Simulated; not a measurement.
# Charge state −2 of C_i (6-fold void) in C (Fd-3m)

Wanted: the geometry of C_i (6-fold void) at charge −2 in C (Fd-3m), and the states that it brings. We take a cell of 128 host atoms with 1 C put in.

Method: plane-wave PAW DFT, PBEsol; relaxation and single points of a defect supercell at fixed charge in a uniform background.

## 1. Starting point

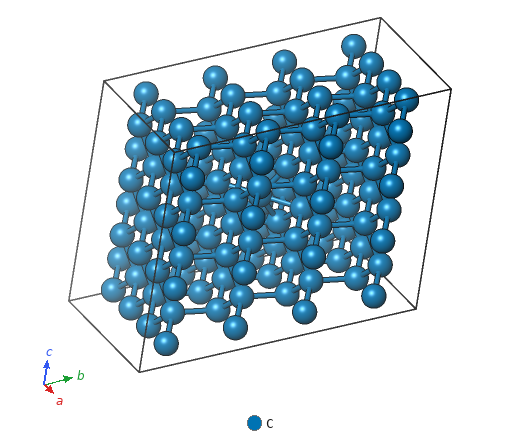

The cell as given, slightly off an axis (carbon blue).

The cell holds 129 atoms: 129 C. Its edges and angles: a = 10.052 Å, b = 10.052 Å, c = 10.052 Å, α = 60.0°, β = 60.0°, γ = 60.0°. It derives from C (space group Fd-3m). Nearest the centre at fractional (0.531, 0.156, 0.656): C129 at 0.00 Å, C78 at 1.47 Å, C72 at 1.47 Å, C70 at 1.47 Å, C79 at 1.47 Å, C77 at 1.47 Å, C71 at 1.47 Å, C48 at 2.31 Å. The cell carries charge −2.

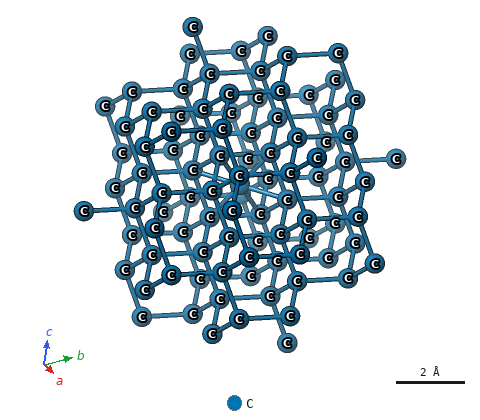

The atoms within 5 Å of the centre.

Known beforehand: the electronic dielectric constant, 5.87, and the static one, 5.87, from a response run on this crystal (DFPT, PBEsol) at that run's own cell.

The cell's shortest repeat is 10.1 Å.

## 2. Relaxation, PBEsol

Random displacements of about 0.05 Å break the site symmetry at the start, so that the relaxation can reach a distorted minimum if there is one. Forces are taken at one point at (¼, ¼, ¼). The cell holds 2 electrons more than the neutral one, with a uniform background that keeps it neutral on the whole.

Contents of qm2.relax/input.yaml:

```yaml
crystal:
  lattice:
    - [0.0, 1.7769015, 1.7769015]
    - [1.7769015, 0.0, 1.7769015]
    - [1.7769015, 1.7769015, 0.0]
  atoms:
    - { symbol: C, position: [0.0, 0.0, 0.0] }
    - { symbol: C, position: [0.25, 0.25, 0.25] }
  supercell: [4, 4, 4]
  defects:
    - { interstitial: { symbol: C, position: [0.53125, 0.15625, 0.65625] } }
total_charge: -2
basis:
  ecutwfc: 420
  xc_grid: 2
hamiltonian:
  xc: pbesol
kpoints:
  mp_grid: { grid: [1, 1, 1], shift: [0.25, 0.25, 0.25] }
scf:
  occupations: { method: fixed }
  max_iter: 60
output:
  forces: true
  charged_corrections: { epsilon: 5.87, static_epsilon: 5.87 }
relax:
  f_tol: 0.02
  max_steps: 80
  random_displacement: { amplitude: 0.05, seed: 7004 }
checkpoint:
  write: "../qm2.relax.run"
  compress: false
  write_wavefunctions: true
  write_every: 100000
```

Started as:

```bash
dft run input.yaml --threads 8 --pin off --max-ram 22609MiB --backend cpu --events-out ev --progress --plain --runs-dir out
```

Numbers of over 12 decimals in the logs are rounded to 6 here.

The log of the run:

```text
[... repeated set-up lines and file paths are left out, and long positions are rounded to six places ...]
Engine: dft, aarch64-unknown-linux-gnu
Pseudopotentials: kind: paw
Pseudopotential: C, paw, valence charge 4, recommended cutoff 420 eV (normal), C.paw
Functional definition: PBEsol
  exchange = pbesol_x
  correlation = pbesol_c
Crystal: 129 atoms, lattice volume = 718.125 Å³
Basis set: ecut = 420 eV, 14163 PW (Γ), exchange–correlation on 144×144×144 points (8 copies of the dense FFT grid, shifted against one another)
Bands: 388, of which v1, the nominal top of the filled ones, is band 259 counted from 1 (258 counted from 0)
Symmetry: 1 space group operations
k-points: 1
Non-local potential: C, projectors of the file, l = 0: 2, l = 1: 2, l = 2: 1
PAW form: soft (Blöchl's): semilocal exchange-correlation on the pseudo side does not see the compensation charge
PAW frozen core: C, regenerated for the run's functional, and the local potential with it (the file was generated under x = pbe(κ = 0.804, μ = 0.219515), c = pbe(β = 0.066725))
PAW one-centre angular grid: C, 110 points (default); XC on 64 Gauss nodes
Initial density: superposition of atomic densities (neutral atoms scaled as one to the charged cell's electrons: chi_scale 0, normalization atom), corrected by the library's trained network
Initial wavefunctions: pseudopotential atomic-orbital guess
Functional: x = pbesol(κ = 0.804, μ = 0.123457), c = pbesol(β = 0.046)
SCF iter   1: F=—  HF=-31756.142056 eV  |F-HF|=—  |Δ(HF+E_count)|=         —  Δρ=2.41e-2  dr2=1.18e1  ethr=1.77e-3  ⟨swp⟩=4.0  Hψ=1316  notcnv=0  defer=122
preconditioner: auto → Resta (q_TF=auto, 2.584 Å⁻¹)  ε∞=4.4  [insulator: Δε(μ)=0.105 eV  Ē_g=17.087 eV  n_scr=180 (ndim 8)  ℏωp=31.5 eV  f_vac=0.000  ε∞_Penn≈4.4]
SCF iter   2: F=—  HF=-31754.138874 eV  |F-HF|=—  |Δ(HF+E_count)|=    2.00e0  Δρ=1.02e-2  dr2=5.68e-1  ethr=1.77e-3  ⟨swp⟩=3.0  Hψ=663  notcnv=0  defer=125
SCF iter   3: F=—  HF=-31754.042287 eV  |F-HF|=—  |Δ(HF+E_count)|=   9.66e-2  Δρ=4.67e-3  dr2=1.35e-1  ethr=1.10e-4  ⟨swp⟩=2.0  Hψ=657  notcnv=0  defer=127
SCF iter   4: F=—  HF=-31754.022562 eV  |F-HF|=—  |Δ(HF+E_count)|=   1.97e-2  Δρ=3.38e-3  dr2=6.74e-2  ethr=2.61e-5  ⟨swp⟩=2.0  Hψ=529  notcnv=0  defer=127
SCF iter   5: F=—  HF=-31754.011939 eV  |F-HF|=—  |Δ(HF+E_count)|=   1.06e-2  Δρ=6.14e-4  dr2=3.16e-3  ethr=1.30e-5  ⟨swp⟩=2.0  Hψ=529  notcnv=0  defer=127
SCF iter   6: F=—  HF=-31754.010849 eV  |F-HF|=—  |Δ(HF+E_count)|=   1.09e-3  Δρ=2.68e-4  dr2=3.15e-4  ethr=6.11e-7  ⟨swp⟩=2.0  Hψ=647  notcnv=0  defer=125
SCF iter   7: F=—  HF=-31754.010905 eV  |F-HF|=—  |Δ(HF+E_count)|=   5.60e-5  Δρ=1.23e-4  dr2=1.18e-4  ethr=6.08e-8  ⟨swp⟩=2.0  Hψ=527  notcnv=0  defer=127
SCF iter   8: F=-31754.010898 eV  HF=-31754.010899 eV  |F-HF|=1.25e-6  |Δ(HF+E_count)|=   5.69e-6  Δρ=3.93e-5  dr2=7.81e-6  ethr=1.93e-9  ⟨swp⟩=2.0  Hψ=1105  notcnv=0
SCF 1 converged in 8 iterations: F = -31754.010898 eV  dr2 = 7.81e-6
  greatest PAW one-centre occupation: 0.730 electrons in one spin orbital (limit 2), on the C atom at site 128 (counted from 0), in its partial waves of l = 0
relax step   1: F+E_penalty+E_count = -31754.01089808 eV  Δ(F+E_penalty+E_count) = +0.000e0 eV  max|allowed force component| = 7.460e0 eV/Å  Δτ_max = 0.0000 Å  (8 SCF iters, dr2 threshold 1.00e-5 eV, accepted)
[... the SCF cycles and remarks between the steps are left out from here to the last step ...]
relax step   2: F+E_penalty+E_count = -31761.10100882 eV  Δ(F+E_penalty+E_count) = -7.090e0 eV  max|allowed force component| = 5.372e0 eV/Å  Δτ_max = 0.0676 Å  (6 SCF iters, dr2 threshold 1.00e-4 eV, accepted)
relax step   3: F+E_penalty+E_count = -31765.84294616 eV  Δ(F+E_penalty+E_count) = -4.742e0 eV  max|allowed force component| = 5.929e0 eV/Å  Δτ_max = 0.2000 Å  (6 SCF iters, dr2 threshold 1.00e-4 eV, accepted)
relax step   4: F+E_penalty+E_count = -31767.36538871 eV  Δ(F+E_penalty+E_count) = -1.522e0 eV  max|allowed force component| = 4.333e0 eV/Å  Δτ_max = 0.1924 Å  (6 SCF iters, dr2 threshold 1.00e-4 eV, accepted)
relax step   5: F+E_penalty+E_count = -31768.87027345 eV  Δ(F+E_penalty+E_count) = -1.505e0 eV  max|allowed force component| = 2.251e0 eV/Å  Δτ_max = 0.2000 Å  (6 SCF iters, dr2 threshold 1.00e-4 eV, accepted)
relax step   6: F+E_penalty+E_count = -31768.35831852 eV  Δ(F+E_penalty+E_count) = +5.120e-1 eV  max|allowed force component| = 5.542e0 eV/Å  Δτ_max = 0.1975 Å  (6 SCF iters, dr2 threshold 1.00e-4 eV, rejected (line search))
relax step   7: F+E_penalty+E_count = -31769.32401122 eV  Δ(F+E_penalty+E_count) = -4.537e-1 eV  max|allowed force component| = 6.701e-1 eV/Å  Δτ_max = 0.0987 Å  (7 SCF iters, accepted)
relax step   8: F+E_penalty+E_count = -31769.47718589 eV  Δ(F+E_penalty+E_count) = -1.532e-1 eV  max|allowed force component| = 9.380e-1 eV/Å  Δτ_max = 0.1000 Å  (5 SCF iters, dr2 threshold 3.98e-5 eV, accepted)
relax step   9: F+E_penalty+E_count = -31769.60189931 eV  Δ(F+E_penalty+E_count) = -1.247e-1 eV  max|allowed force component| = 1.817e0 eV/Å  Δτ_max = 0.1448 Å  (5 SCF iters, dr2 threshold 7.79e-5 eV, accepted)
relax step  10: F+E_penalty+E_count = -31769.77198616 eV  Δ(F+E_penalty+E_count) = -1.701e-1 eV  max|allowed force component| = 1.385e0 eV/Å  Δτ_max = 0.0357 Å  (5 SCF iters, dr2 threshold 1.00e-4 eV, accepted)
relax step  11: F+E_penalty+E_count = -31770.62137818 eV  Δ(F+E_penalty+E_count) = -8.494e-1 eV  max|allowed force component| = 2.004e0 eV/Å  Δτ_max = 0.2000 Å  (6 SCF iters, dr2 threshold 1.00e-4 eV, accepted)
relax step  12: F+E_penalty+E_count = -31770.55254847 eV  Δ(F+E_penalty+E_count) = +6.883e-2 eV  max|allowed force component| = 2.675e0 eV/Å  Δτ_max = 0.2000 Å  (6 SCF iters, dr2 threshold 1.00e-4 eV, rejected (line search))
relax step  13: F+E_penalty+E_count = -31771.17357013 eV  Δ(F+E_penalty+E_count) = -5.522e-1 eV  max|allowed force component| = 1.222e0 eV/Å  Δτ_max = 0.1000 Å  (8 SCF iters, accepted)
relax step  14: F+E_penalty+E_count = -31771.23129459 eV  Δ(F+E_penalty+E_count) = -5.772e-2 eV  max|allowed force component| = 5.849e-1 eV/Å  Δτ_max = 0.0761 Å  (5 SCF iters, dr2 threshold 1.00e-4 eV, accepted)
relax step  15: F+E_penalty+E_count = -31771.26647498 eV  Δ(F+E_penalty+E_count) = -3.518e-2 eV  max|allowed force component| = 1.848e-1 eV/Å  Δτ_max = 0.0235 Å  (4 SCF iters, dr2 threshold 7.84e-5 eV, accepted)
relax step  16: F+E_penalty+E_count = -31771.26934142 eV  Δ(F+E_penalty+E_count) = -2.866e-3 eV  max|allowed force component| = 1.693e-1 eV/Å  Δτ_max = 0.0411 Å  (6 SCF iters, dr2 threshold 3.41e-6 eV, accepted)
relax step  17: F+E_penalty+E_count = -31771.27424517 eV  Δ(F+E_penalty+E_count) = -4.904e-3 eV  max|allowed force component| = 4.976e-2 eV/Å  Δτ_max = 0.0108 Å  (5 SCF iters, dr2 threshold 2.86e-6 eV, accepted)
relax step  18: F+E_penalty+E_count = -31771.27467538 eV  Δ(F+E_penalty+E_count) = -4.302e-4 eV  max|allowed force component| = 4.849e-2 eV/Å  Δτ_max = 0.0051 Å  (6 SCF iters, accepted)
relax step  19: F+E_penalty+E_count = -31771.27115461 eV  Δ(F+E_penalty+E_count) = +3.521e-3 eV  max|allowed force component| = 4.036e-1 eV/Å  Δτ_max = 0.0123 Å  (6 SCF iters, rejected (line search))
relax step  20: F+E_penalty+E_count = -31771.27497365 eV  Δ(F+E_penalty+E_count) = -2.983e-4 eV  max|allowed force component| = 3.601e-2 eV/Å  Δτ_max = 0.0060 Å  (6 SCF iters, accepted)
relax step  21: F+E_penalty+E_count = -31771.27533665 eV  Δ(F+E_penalty+E_count) = -3.630e-4 eV  max|allowed force component| = 4.303e-2 eV/Å  Δτ_max = 0.0147 Å  (6 SCF iters, dr2 threshold 7.15e-7 eV, accepted)
relax step  22: F+E_penalty+E_count = -31771.26970512 eV  Δ(F+E_penalty+E_count) = +5.632e-3 eV  max|allowed force component| = 2.410e-1 eV/Å  Δτ_max = 0.0187 Å  (6 SCF iters, dr2 threshold 1.02e-6 eV, rejected (line search))
relax step  23: F+E_penalty+E_count = -31771.27560473 eV  Δ(F+E_penalty+E_count) = -2.681e-4 eV  max|allowed force component| = 3.315e-2 eV/Å  Δτ_max = 0.0089 Å  (6 SCF iters, accepted)
relax step  24: F+E_penalty+E_count = -31771.27563894 eV  Δ(F+E_penalty+E_count) = -3.421e-5 eV  max|allowed force component| = 1.555e-2 eV/Å  Δτ_max = 0.0045 Å  (4 SCF iters, dr2 threshold 6.52e-7 eV, accepted)
iter 1 solved again at ethr=1.98e-11 eV; its pass at ethr=3.10e-3 eV (dr2=1.03e-7 eV) is discarded
SCF iter   1: F=—  HF=-31771.275633 eV  |F-HF|=—  |Δ(HF+E_count)|=         —  Δρ=5.06e-6  dr2=1.03e-7  ethr=1.98e-11  ⟨swp⟩=1.0  Hψ=868  notcnv=0  defer=120
SCF iter   2: F=-31771.275639 eV  HF=-31771.275639 eV  |F-HF|=1.32e-9  |Δ(HF+E_count)|=   5.60e-6  Δρ=2.92e-6  dr2=3.54e-8  ethr=1.93e-11  ⟨swp⟩=2.0  Hψ=805  notcnv=0
SCF 25 converged in 2 iterations: F = -31771.275639 eV  dr2 = 3.54e-8
relax step  25: F+E_penalty+E_count = -31771.27563895 eV  Δ(F+E_penalty+E_count) = -7.665e-9 eV  max|allowed force component| = 1.556e-2 eV/Å  Δτ_max = 0.0000 Å  (2 SCF iters, accepted)
NSCF: frozen V_eff on 1 k-points
the band table was solved once a step of the walk had ended and its energy, with any forces and stress, was formed, with the checks that follow a solve (1811 applications of the Hamiltonian). They found nothing against the state; [...]
SCF converged after 2 iterations
Free energy (F): -31771.275639 eV
Harris-Foulkes:  -31771.275639 eV  (|F-HF|=1.32e-9)
Internal energy: -31771.275639 eV  (E = F + TS)
E sigma→0 (E₀):  -31771.275639 eV
Fermi energy:    16.949594 eV
--- Per-component energies (eV) ---
  E_band       = 2367.856661
  E_kinetic    = 12037.796507
  E_local      = -7878.448863  (includes V_loc(G=0)·N_el)
  E_nonlocal   = 3471.292871
  E_hartree    = 1731.094316
  E_xc         = -6288.712303
  E_vxc        = -7833.523144  (∫ρ·V_xc dr)
  E_paw        = -12311.379269  (= ΣΔE_a)
  E_vpaw       = -891.450516  (= ΣTr[D̂ρ^β])
  E_aug_tail   = 0.001137  (compensation charges beyond the density's cutoff)
  E_ewald      = -22535.642000
  E_core_change = 2.721965  (= ΣΔE_core)
  E_smearing   = -0.000000  (= −TS)
  E_closure    = -0.000000  (closes the sum)
  E_deformation_potential = -43.944979  (in the stress; not in F)
  Σ components = -31771.275639   (vs F -31771.275639, Δ=0.00e0)
--- Forces (eV/Å), atoms counted from 1 ---
  atom   1  C      0.00108941     0.00051624    -0.00119572
  atom   2  C      0.00078433    -0.00095433    -0.00018281
  [... 67 atoms left out ...]
  atom  70  C     -0.00715183    -0.00413798    -0.00049232
  atom  71  C     -0.00046220     0.00537740    -0.00775925
  atom  72  C      0.00052256     0.00098850    -0.00022782
  [... 4 atoms left out ...]
  atom  77  C      0.00567672     0.01035703     0.00580643
  atom  78  C      0.00380742    -0.00797167     0.00993371
  atom  79  C      0.00682247     0.00189958    -0.00066506
  [... 22 atoms left out ...]
  atom 102  C     -0.00276876    -0.00278440     0.00288834
  atom 103  C     -0.00045762    -0.00203011     0.00187571
  [... 5 atoms left out ...]
  atom 109  C     -0.00121754     0.00356911     0.00629437
  [... 19 atoms left out ...]
  atom 129  C     -0.00317689    -0.01556328    -0.00171411
  max |Σ_I F_I| component: 1.71e-5 eV/Å
--- Charged-cell corrections in eV (Makov–Payne, q = -2.000 e, ε = 5.870) ---
  F (periodic)     = -31771.275639  (uncorrected; the corrections below are reported, never added to it)
  E_corr1          = +1.582401  (monopole, q²α_M/2εL)
  F Makov-Payne    = -31769.693238  (F + E_corr1; no measured alignment; for a localised charge, not one spread in a band: unchecked)
  no potential alignment in this run, which stands beside a crystal: run the host's input off dft write-host-input, and read the two finished runs by dft place-levels (neither reads a slab, a wire or a sheet, whose cell leaves a vacuum)
--- Band table (eV) ---
  k-point 0: bands = ["-8.0921", "-7.2251", "-6.6697", "-6.6576", [... 380 left out ...] "24.4773", "24.5106", "24.5261", "24.5490"]
--- Relaxed structure (25 steps of the walk, 21 accepted, 0 SCFs on fresh bases) ---
  F+E_penalty+E_count = -31771.27563895 eV   max|allowed force component| = 1.556e-2 eV/Å
  atoms:
    - { symbol: C, position: [0.000266, 0.000159, 0.000737] }
    - { symbol: C, position: [0.062604, 0.062942, 0.063075] }
    [... 67 atoms left out ...]
    - { symbol: C, position: [0.579117, 0.040070, 0.579621] }
    - { symbol: C, position: [0.505436, -0.011282, 0.759201] }
    - { symbol: C, position: [0.566162, 0.057171, 0.819438] }
    [... 4 atoms left out ...]
    - { symbol: C, position: [0.455063, 0.292771, 0.455492] }
    - { symbol: C, position: [0.579056, 0.301477, 0.579554] }
    - { symbol: C, position: [0.505299, 0.246490, 0.759167] }
    [... 22 atoms left out ...]
    - { symbol: C, position: [0.818957, 0.057164, 0.566659] }
    - { symbol: C, position: [0.753465, -0.003930, 0.753960] }
    [... 5 atoms left out ...]
    - { symbol: C, position: [0.758683, 0.246497, 0.505780] }
    [... 19 atoms left out ...]
    - { symbol: C, position: [0.546242, 0.203539, 0.546739] }
```

Wall time 3.3 min (8 threads of Arm Neoverse V2, shared host); peak memory 1.9 GiB; 22 min of CPU time.

The steps of the relaxation (22 of 25):

| step | energy less that of the first step (eV) | largest force component (eV/Å) |
| --- | --- | --- |
| 1 | 0.0000 | 7.4595 |
| 2 | -7.0901 | 5.3723 |
| 3 | -11.8320 | 5.9287 |
| 4 | -13.3545 | 4.3334 |
| 6 | -14.3474 | 5.5423 |
| 7 | -15.3131 | 0.6701 |
| 8 | -15.4663 | 0.9380 |
| 9 | -15.5910 | 1.8174 |
| 10 | -15.7611 | 1.3853 |
| 11 | -16.6105 | 2.0044 |
| 12 | -16.5416 | 2.6746 |
| 14 | -17.2204 | 0.5849 |
| 15 | -17.2556 | 0.1848 |
| 16 | -17.2584 | 0.1693 |
| 17 | -17.2633 | 0.0498 |
| 18 | -17.2638 | 0.0485 |
| 19 | -17.2603 | 0.4036 |
| 20 | -17.2641 | 0.0360 |
| 22 | -17.2588 | 0.2410 |
| 23 | -17.2647 | 0.0332 |
| 24 | -17.2647 | 0.0155 |
| 25 | -17.2647 | 0.0156 |

Relaxation steps 6, 12, 19, 22 were tried and not accepted.

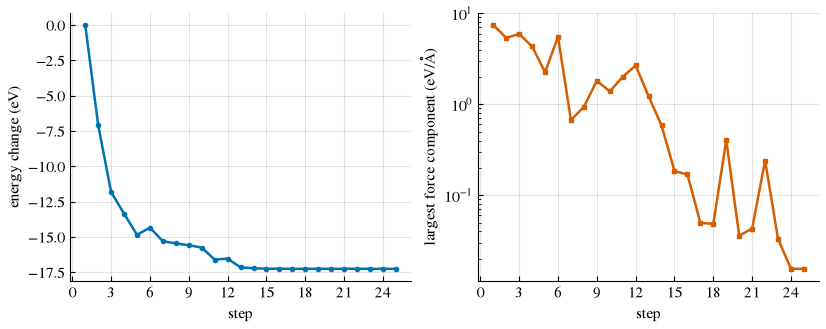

Energy and largest force along the relaxation.

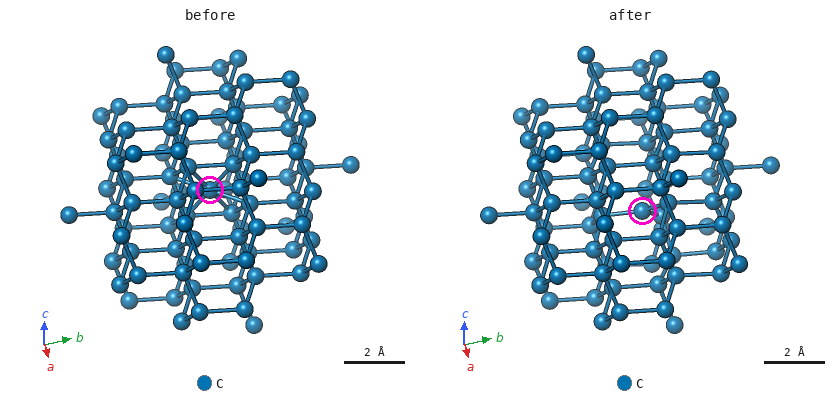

Before and after: the atoms that start within 5 Å of the centre. C129, which moves most, is ringed if it is among them.

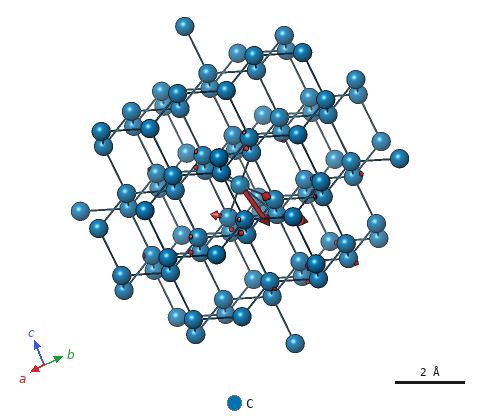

Displacements in the relaxation from the typed sites near the centre, exaggerated, the mean shift taken out; the longest in the cell stands for 0.92 Å.

The atoms that moved most (Å, from the sites as typed, ahead of the random displacement, the mean shift of all atoms taken out):

| atom | dx | dy | dz | length |
| --- | --- | --- | --- | --- |
| C129 | -0.440 | -0.672 | 0.442 | 0.917 |
| C77 | -0.010 | -0.636 | -0.016 | 0.636 |
| C78 | 0.045 | 0.239 | 0.038 | 0.246 |
| C70 | -0.035 | 0.239 | -0.042 | 0.246 |
| C46 | 0.042 | -0.217 | -0.044 | 0.225 |
| C76 | -0.038 | -0.217 | 0.035 | 0.223 |
| C71 | -0.012 | 0.104 | -0.043 | 0.113 |
| C79 | 0.043 | 0.102 | 0.012 | 0.112 |

The largest force component ends at 0.0156 eV/Å, within the tolerance of 0.02 eV/Å. The energy fell by 17.26 eV, counted from the randomly displaced start.

Neighbours of C129 at the end:

| atom | distance (Å) |
| --- | --- |
| C77 | 1.297 |
| C70 | 1.393 |
| C78 | 1.395 |
| C79 | 2.186 |
| C109 | 2.187 |
| C71 | 2.189 |
| C101 | 2.189 |
| C46 | 2.200 |
| C76 | 2.201 |

Among the bonds that opened: C77–C70 1.54 to 2.19 Å; C77–C78 1.54 to 2.21 Å.

[end of part 1 of 2]

[Logs are printed without paths, hosts, clocks, repeated set-up lines and the standing remarks that a program may print on its own settings, such as how far it seeks lower states.]

[Hosts, paths, dates, database ids (printed as entryN), source tags and the programs' standing remarks are cut or masked in the printed files.]

[A defect's name tells the site on which it was built; relaxed atoms can leave that site.]

[For some hosts the program warned that the k-mesh of the response run may be too coarse for force constants and the static dielectric constant; such warnings are not shown here.]
